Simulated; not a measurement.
# Collinear magnetic orders of MgMnGe

Does MgMnGe prefer parallel or opposed moments?

Method: PBE; plane-wave spin-polarised DFT, collinear, default PAW files, self-consistent single point.

**1. Set-up**

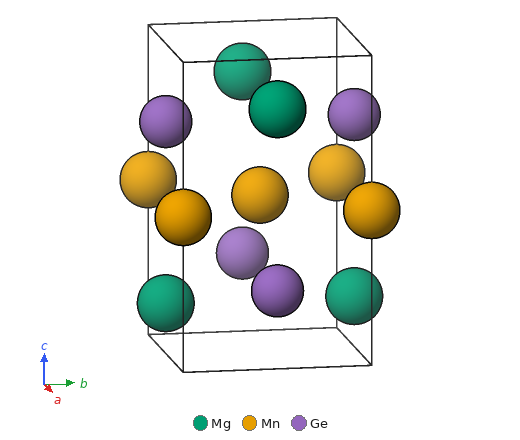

The starting structure, seen slightly off an axis (magnesium teal, manganese orange, germanium purple). Some periodic images of atoms are drawn too.

**2. Order 1, typed as ferro ++**

The first start has every moment pointing the same way.

The input, input.yaml:

```yaml
crystal:
  lattice:
    - [3.97, 0.0, 0.0]
    - [0.0, 3.97, 0.0]
    - [0.0, 0.0, 6.552]
  atoms:
    - { symbol: Mg, position: [0.5, 0.0, 0.1623] }
    - { symbol: Mg, position: [0.0, 0.5, 0.8377] }
    - { symbol: Mn, position: [0.0, 0.0, 0.5], spin: 3.5 }
    - { symbol: Mn, position: [0.5, 0.5, 0.5], spin: 3.5 }
    - { symbol: Ge, position: [0.5, 0.0, 0.7483] }
    - { symbol: Ge, position: [0.0, 0.5, 0.2517] }
magnetization:
  spin_polarized: true
kpoints:
  mp_grid: { grid: [12, 12, 8] }
hamiltonian:
  xc: pbe
scf:
  occupations: { method: fermi_dirac, width: 0.1 }
  lower_state_search: "off"
checkpoint:
  write: ground.run
  compress: false
  write_wavefunctions: false
  write_every: 100000
```

The run is started by

```console
$ dft run input.yaml --threads 4 --pin off --max-ram 8192MiB --backend cpu --events-out ev --progress --plain --runs-dir out
```

Numbers of over 12 decimals in the logs are rounded to 6 here.

The program printed:

```text
Engine: dft, x86_64-unknown-linux-gnu
Pseudopotentials: kind: paw
Pseudopotential: Mg, paw, valence charge 10, recommended cutoff 420 eV (normal), Mg.paw
Pseudopotential: Mn, paw, valence charge 15, recommended cutoff 420 eV (normal), Mn.paw
Pseudopotential: Ge, paw, valence charge 14, recommended cutoff 420 eV (normal), Ge.paw
Functional definition: PBE
  parameter kappa = 0.804
  parameter beta = 0.066725
  exchange = pbe_x(kappa = kappa, mu = beta*pi^2/3)
  correlation = pbe_c(beta = beta)
Crystal: 6 atoms, lattice volume = 103.265 Å³
Basis set: ecut = 420 eV, 2045 PW (Γ)
Bands: 51, of which v1, the nominal top of the filled ones, is band 39 counted from 1 (38 counted from 0)
Symmetry: 16 space group operations
Space group: P4/nmm (ITA 129), of the structure as read, at distance tolerance 4.7e-5 Å
Magnetic group: BNS 129.411 (UNI 1071), of the structure as read, at distance tolerance 4.7e-5 Å
k-points: 140 of 1152
Non-local potential: Mg, projectors of the file, l = 0: 3, l = 1: 2, l = 2: 1
Non-local potential: Mn, projectors of the file, l = 0: 3, l = 1: 2, l = 2: 3, l = 3: 1
Non-local potential: Ge, projectors of the file, l = 0: 2, l = 1: 2, l = 2: 3, l = 3: 1
PAW form: soft (Blöchl's): semilocal exchange-correlation on the pseudo side does not see the compensation charge
PAW one-centre angular grid: Mg, 110 points (default); XC on 64 Gauss nodes
PAW one-centre angular grid: Mn, 590 points (default); XC on 64 Gauss nodes
PAW one-centre angular grid: Ge, 590 points (default); XC on 64 Gauss nodes
Initial density: superposition of atomic densities (chi_scale 0.1, normalization cell, long waves kept (reshape's long-wave potential 0.05 eV rms))
Starting moments: Σ|m| = 7 μB on 2 of 6 sites
Initial wavefunctions: pseudopotential atomic-orbital guess
Functional: x = pbe(κ = 0.804, μ = 0.219515), c = pbe(β = 0.066725)
SCF iter   1: F=—  HF=-20241.740825 eV  |F-HF|=—  |Δ(HF+E_count)|=         —  Δρ=1.40e-1 (↑5.10e-2 ↓1.40e-1)  dr2=6.99e1  dr2_m=2.22e0  M=3.924 μB ∫|m|=4.861 μB  β_m=0.30  ethr=3.10e-3  ⟨swp⟩=6.0  Hψ=46463  notcnv=0  defer=60
preconditioner: auto → Kerker (q_TF=auto, 2.604 Å⁻¹)  [metal: Δε(μ)=0.001 eV  Ē_g=15.277 eV  σ=0.100 eV  W_gap=0.00  n_scr=36 (ndim 8)  ℏωp=24.8 eV  f_vac=0.000  D(μ)=6.10/eV (n_scr^D=50)]
spin=Collinear: Kerker preconditioning applied to the charge; magnetization (m = ρ↑ − ρ↓) channel mixes plain (no charge-response kernel on spin).
SCF iter   2: F=—  HF=-20237.626046 eV  |F-HF|=—  |Δ(HF+E_count)|=    4.11e0  Δρ=6.30e-2 (↑6.30e-2 ↓2.19e-2)  dr2=5.21e0  dr2_m=9.49e-1  M=5.181 μB ∫|m|=5.958 μB  β_m=0.30  ethr=3.10e-3  ⟨swp⟩=3.4  Hψ=32519  notcnv=0  defer=688
Mixer restart at iter 2: flushing history
spin-set hold released at iteration 2 (the charge has settled, or the pull on large starting moments outlasts its swing): the magnetisation degrees of freedom join the quasi-Newton model from the next iteration; the mixer history was flushed
SCF iter   3: F=—  HF=-20237.018643 eV  |F-HF|=—  |Δ(HF+E_count)|=   6.07e-1  Δρ=2.65e-2 (↑2.09e-2 ↓2.65e-2)  dr2=4.80e0  dr2_m=3.62e-1  M=5.043 μB ∫|m|=5.926 μB  β_m=0.37  ethr=3.10e-3  ⟨swp⟩=2.3  Hψ=26028  notcnv=0  defer=622
SCF iter   4: F=—  HF=-20236.767917 eV  |F-HF|=—  |Δ(HF+E_count)|=   2.51e-1  Δρ=2.12e-2 (↑2.12e-2 ↓1.76e-2)  dr2=2.63e0  dr2_m=2.39e-1  M=4.948 μB ∫|m|=5.846 μB  β_m=0.40  ethr=3.10e-3  ⟨swp⟩=2.0  Hψ=16246  notcnv=0  defer=624
SCF iter   5: F=—  HF=-20236.466497 eV  |F-HF|=—  |Δ(HF+E_count)|=   3.01e-1  Δρ=1.40e-2 (↑1.40e-2 ↓6.06e-3)  dr2=6.13e-1  dr2_m=5.02e-2  M=4.769 μB ∫|m|=5.680 μB  β_m=0.70  ethr=3.10e-3  ⟨swp⟩=2.2  Hψ=17012  notcnv=0  defer=631
SCF iter   6: F=—  HF=-20236.335651 eV  |F-HF|=—  |Δ(HF+E_count)|=   1.31e-1  Δρ=4.47e-3 (↑4.47e-3 ↓2.13e-3)  dr2=5.91e-2  dr2_m=1.72e-3  M=4.646 μB ∫|m|=5.560 μB  β_m=0.68  ethr=7.85e-4  ⟨swp⟩=2.9  Hψ=21716  notcnv=0  defer=585
SCF iter   7: F=—  HF=-20236.331614 eV  |F-HF|=—  |Δ(HF+E_count)|=   4.04e-3  Δρ=2.72e-3 (↑2.72e-3 ↓8.53e-4)  dr2=1.71e-2  dr2_m=1.04e-3  M=4.664 μB ∫|m|=5.567 μB  β_m=0.75  ethr=7.57e-5  ⟨swp⟩=2.1  Hψ=22002  notcnv=0  defer=565
SCF iter   8: F=—  HF=-20236.330596 eV  |F-HF|=—  |Δ(HF+E_count)|=   1.02e-3  Δρ=1.27e-3 (↑1.27e-3 ↓3.74e-4)  dr2=1.93e-3  dr2_m=5.10e-4  M=4.689 μB ∫|m|=5.586 μB  β_m=0.80  ethr=2.20e-5  ⟨swp⟩=1.5  Hψ=16271  notcnv=0  defer=565
SCF iter   9: F=—  HF=-20236.330537 eV  |F-HF|=—  |Δ(HF+E_count)|=   5.86e-5  Δρ=5.12e-4 (↑1.15e-4 ↓5.12e-4)  dr2=1.99e-4  dr2_m=7.49e-5  M=4.714 μB ∫|m|=5.610 μB  β_m=0.90  ethr=2.48e-6  ⟨swp⟩=2.0  Hψ=20105  notcnv=0  defer=565
SCF iter  10: F=—  HF=-20236.330610 eV  |F-HF|=—  |Δ(HF+E_count)|=   7.27e-5  Δρ=1.85e-4 (↑1.85e-4 ↓5.03e-5)  dr2=5.13e-5  dr2_m=7.73e-6  M=4.726 μB ∫|m|=5.626 μB  β_m=0.95  ethr=2.55e-7  ⟨swp⟩=2.2  Hψ=18599  notcnv=0  defer=565
SCF iter  11: F=—  HF=-20236.330612 eV  |F-HF|=—  |Δ(HF+E_count)|=   2.56e-6  Δρ=1.15e-4 (↑1.15e-4 ↓4.61e-5)  dr2=2.49e-5  dr2_m=2.00e-6  M=4.729 μB ∫|m|=5.630 μB  β_m=0.97  ethr=6.57e-8  ⟨swp⟩=1.2  Hψ=14339  notcnv=0  defer=565
SCF iter  12: F=—  HF=-20236.330611 eV  |F-HF|=—  |Δ(HF+E_count)|=   1.05e-6  Δρ=3.18e-5 (↑3.18e-5 ↓8.26e-6)  dr2=1.38e-6  dr2_m=1.95e-7  M=4.732 μB ∫|m|=5.632 μB  β_m=0.97  ethr=3.19e-8  ⟨swp⟩=1.5  Hψ=14250  notcnv=0  defer=565
SCF iter  13: F=—  HF=-20236.330611 eV  |F-HF|=—  |Δ(HF+E_count)|=   1.13e-7  Δρ=2.14e-5 (↑2.14e-5 ↓1.99e-5)  dr2=2.02e-6  dr2_m=3.12e-9  M=4.732 μB ∫|m|=5.633 μB  β_m=0.97  ethr=1.77e-9  ⟨swp⟩=2.0  Hψ=24463  notcnv=0  defer=565
SCF iter  14: F=—  HF=-20236.330611 eV  |F-HF|=—  |Δ(HF+E_count)|=   1.67e-7  Δρ=9.35e-6 (↑9.35e-6 ↓6.36e-6)  dr2=2.74e-7  dr2_m=2.45e-9  M=4.732 μB ∫|m|=5.633 μB  β_m=0.97  ethr=1.77e-9  ⟨swp⟩=2.0  Hψ=16038  notcnv=0  defer=565
SCF iter  15: F=-20236.330611 eV  HF=-20236.330611 eV  |F-HF|=1.85e-8  |Δ(HF+E_count)|=   2.81e-8  Δρ=2.66e-6 (↑2.66e-6 ↓1.61e-6)  dr2=2.06e-8  dr2_m=3.15e-10  M=4.732 μB ∫|m|=5.633 μB  ethr=1.28e-10  ⟨swp⟩=2.0  Hψ=26433  notcnv=0
SCF 1 converged in 15 iterations: F = -20236.330611 eV  dr2 = 2.06e-8
  greatest PAW one-centre occupation: 1.001 electrons in one spin orbital (limit 2), on the Mn atom at site 3 (counted from 0), in its partial waves of l = 1
SCF converged after 15 iterations
Magnetization: 4.7323 μB (41.3662 up, 36.6338 down)
Absolute magnetization: 5.6396 μB (∫|ρ↑−ρ↓|, with the PAW one-centre terms)
Spin contamination: 0.2833 ħ² per cell (⟨S²⟩ above its minimum at these occupations)
Per-site moments (μB) at R_I (Å): [(-0.024025, 1.1189178), (-0.024025, 1.1189178), (2.457434, 1.058680), (2.457434, 1.058680), (-0.096353, 1.058680), (-0.096353, 1.058680)]
Free energy (F): -20236.330611 eV
Harris-Foulkes:  -20236.330611 eV  (|F-HF|=1.85e-8)
Internal energy: -20236.202476 eV  (E = F + TS)
E sigma→0 (E₀):  -20236.266543 eV
Entropy (-TS):   -0.128136 eV (-21.356 meV/atom)
Fermi energy:    10.606874 eV
--- Per-component energies (eV) ---
  E_band       = -1438.484274
  E_kinetic    = 984.143365
  E_local      = -12484.495864  (includes V_loc(G=0)·N_el)
  E_nonlocal   = 1515.261051
  E_hartree    = 5163.715184
  E_xc         = -436.263752
  E_vxc        = -494.865578  (∫ρ·V_xc dr)
  E_paw        = -7228.437988  (= ΣΔE_a)
  E_vpaw       = -1285.948173  (= ΣTr[D̂ρ^β])
  E_aug_tail   = 0.000528  (compensation charges beyond the density's cutoff)
  E_ewald      = -7750.124998
  E_smearing   = -0.128136  (= −TS)
  E_closure    = 0.000000  (closes the sum)
  Σ components = -20236.330611   (vs F -20236.330611, Δ=0.00e0)
```

The job ended after 12 s (4 threads of Intel Xeon 6975P-C (Granite Rapids), shared host; peak memory 1.1 GiB).

Site moment by atom:

```tsv
atom	site moment (μB)
Mg1	-0.02
Mg2	-0.02
Mn3	2.46
Mn4	2.46
Ge5	-0.10
Ge6	-0.10
```

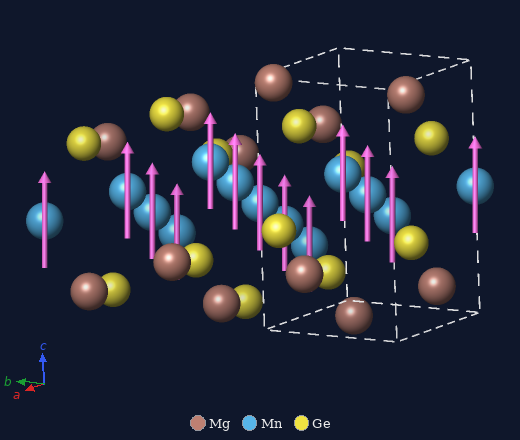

Site moment as arrows, the longest 2.46 μB. Up and down stand for the sign. Arrows give size and sign along the axis of quantisation, drawn up and down the page. 2×2×1 cells are drawn. Some periodic images of atoms are drawn too.

The run ends ferromagnetic, with moments up to 2.46 μB.

**3. Run 2 (antiferro +−)**

Now an order with opposed moments, at the same cutoff and smearing.

Edit input.yaml of step 2 so:

```diff
@@ -9,3 +9,3 @@
     - { symbol: Mn, position: [0.0, 0.0, 0.5], spin: 3.5 }
-    - { symbol: Mn, position: [0.5, 0.5, 0.5], spin: 3.5 }
+    - { symbol: Mn, position: [0.5, 0.5, 0.5], spin: -3.5 }
     - { symbol: Ge, position: [0.5, 0.0, 0.7483] }
@@ -26 +26,6 @@
   write_every: 100000
+output:
+  write_density: true
+  write_potential: true
+  elf: true
+  volumetric_format: npy
```

The program printed:

```text
[...]
Crystal: 6 atoms, lattice volume = 103.265 Å³
Basis set: ecut = 420 eV, 2045 PW (Γ)
Bands: 51, of which v1, the nominal top of the filled ones, is band 39 counted from 1 (38 counted from 0)
Symmetry: 8 space group operations
[...]
k-points: 140 of 1152 (time reversal used)
[...]
Starting moments: Σ|m| = 7 μB on 2 of 6 sites
Starting magnetic order: antiferromagnet; an inversion exchanges its spin sublattices: spin-degenerate at every k-point
[...]
SCF iter   1: F=—  HF=-20241.811101 eV  |F-HF|=—  |Δ(HF+E_count)|=         —  Δρ=1.07e-1 (↑1.07e-1 ↓1.07e-1)  dr2=7.22e1  dr2_m=2.30e0  M=0.000 μB ∫|m|=4.766 μB  β_m=0.30  ethr=3.10e-3  ⟨swp⟩=5.5  Hψ=45827  notcnv=0  defer=250
[...]
SCF iter  17: F=-20236.431564 eV  HF=-20236.431565 eV  |F-HF|=7.78e-8  |Δ(HF+E_count)|=   1.25e-7  Δρ=4.03e-6 (↑4.03e-6 ↓4.02e-6)  dr2=8.19e-8  dr2_m=2.75e-10  M=0.000 μB ∫|m|=6.680 μB  ethr=1.83e-11  ⟨swp⟩=1.0  Hψ=40596  notcnv=0
SCF 1 converged in 17 iterations: F = -20236.431564 eV  dr2 = 8.19e-8
[...]
SCF converged after 17 iterations
an eigenvalue changed by more than its tolerance at an iteration that met the thresholds in force, so the SCF went on 2 times, its first undamped step at iteration 15: the last check found none over its tolerance
Magnetization: 0.0000 μB (39.0000 up, 39.0000 down)
Absolute magnetization: 6.6845 μB (∫|ρ↑−ρ↓|, with the PAW one-centre terms)
[...]
Per-site moments (μB) at R_I (Å): [(-1.4350524598017574e-6, 1.1189178), (-1.4350524605211431e-6, 1.1189178), (2.944480, 1.058680), (-2.944451, 1.058680), (-2.2302526339170475e-6, 1.058680), (-2.230252634699193e-6, 1.058680)]
Free energy (F): -20236.431564 eV
[...]
Internal energy: -20236.326168 eV  (E = F + TS)
E sigma→0 (E₀):  -20236.378866 eV
Entropy (-TS):   -0.105396 eV (-17.566 meV/atom)
Fermi energy:    10.769944 eV
[...]
--- Band table (eV; the first three rows and the last of 280) ---
  k-point 0 ↑: bands = [... 35 lower, 9.4441, 10.8659, 10.8659, 10.8783, 11.2039, 11.2455, 12.1558, 12.7928, ... 8 higher]
  k-point 1 ↑: bands = [... 35 lower, 9.4920, 10.6657, 10.8641, 10.8641, 11.1783, 11.2345, 12.1558, 13.0811, ... 8 higher]
  k-point 2 ↑: bands = [... 35 lower, 9.6117, 10.1555, 10.8586, 10.8586, 11.1526, 11.2903, 12.1560, 13.2586, ... 8 higher]
  k-point 139 ↓: bands = [... 35 lower, 8.4501, 8.4784, 8.7932, 9.1591, 11.0304, 11.0304, 11.8090, 12.4273, ... 8 higher]
```

Elapsed: 31 s, on 4 threads; peak memory 1.2 GiB; 2 min of CPU time.

Site moment by atom:

```tsv
atom	site moment (μB)
Mg1	0.00
Mg2	0.00
Mn3	2.94
Mn4	-2.94
Ge5	0.00
Ge6	0.00
```

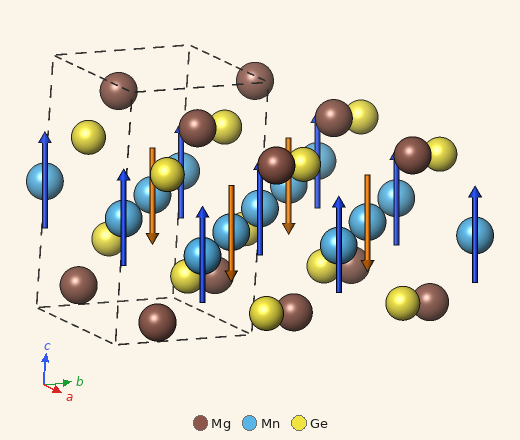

Site moment as arrows, the longest 2.94 μB. Up and down stand for the sign. Arrows give size and sign along the axis of quantisation, drawn up and down the page. The two directions have two colours. 2×2×1 cells are drawn. Some periodic images of atoms are drawn too.

The run ends antiferromagnetic, with moments up to 2.94 μB, 16.8 meV an atom below the first run in free energy.

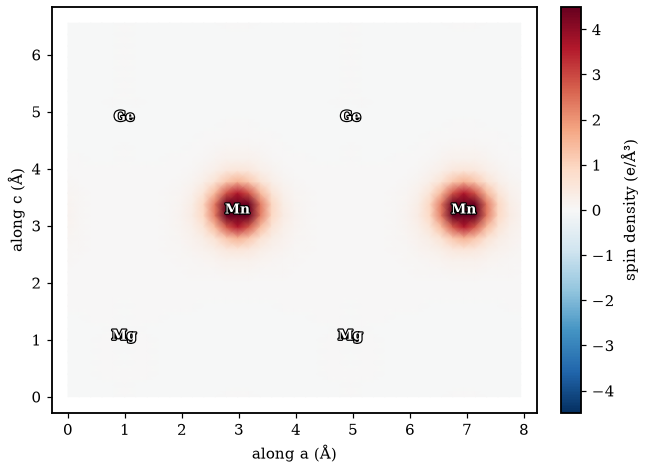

Spin density in the ac plane at fractional y = 0.000, with atoms of Mg and Mn and Ge within 0.2 Å of it. The map starts off the cell's origin, so that atoms lie inside it.

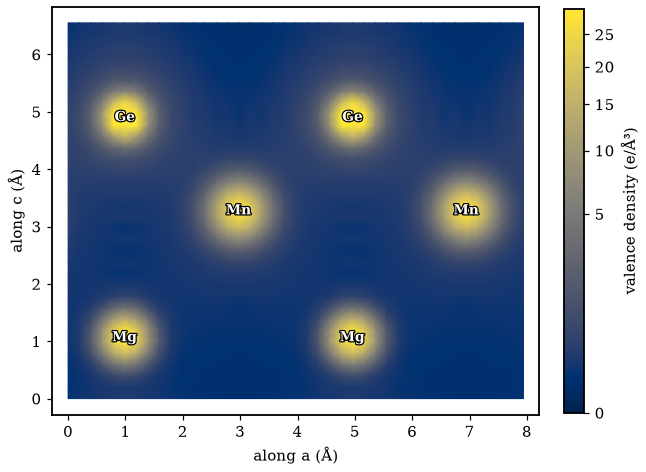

Valence density in the ac plane at fractional y = 0.000, with atoms of Mg and Mn and Ge within 0.2 Å of it. It is the smooth field of the valence electrons, not physical close to the nuclei. The map starts off the cell's origin, so that atoms lie inside it. The colour scale is stretched toward low values.

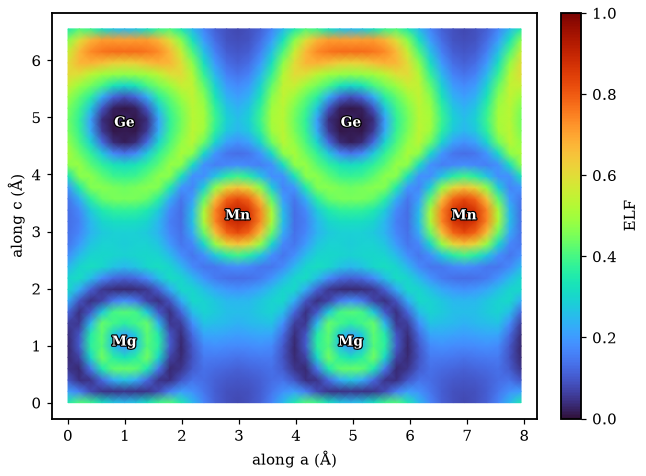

ELF in the ac plane at fractional y = 0.000, with atoms of Mg and Mn and Ge within 0.2 Å of it. It is the smooth field of the valence electrons, not physical close to the nuclei. The map starts off the cell's origin, so that atoms lie inside it.

[end of part 1 of 2]

[Logs and program files are shortened in this print: banners, set-up blocks, solver, clock and traceback lines can be left out without a mark of their own.]

[Logs are printed without paths, hosts, clocks, repeated set-up lines and the standing remarks that a program may print on its own settings, such as how far it seeks lower states.]

[Hosts, paths, dates, database ids (printed as entryN), source tags and the programs' standing remarks are cut or masked in the printed files.]

[Where a cell is said to come from a database of computed structures, the database is the Materials Project.]
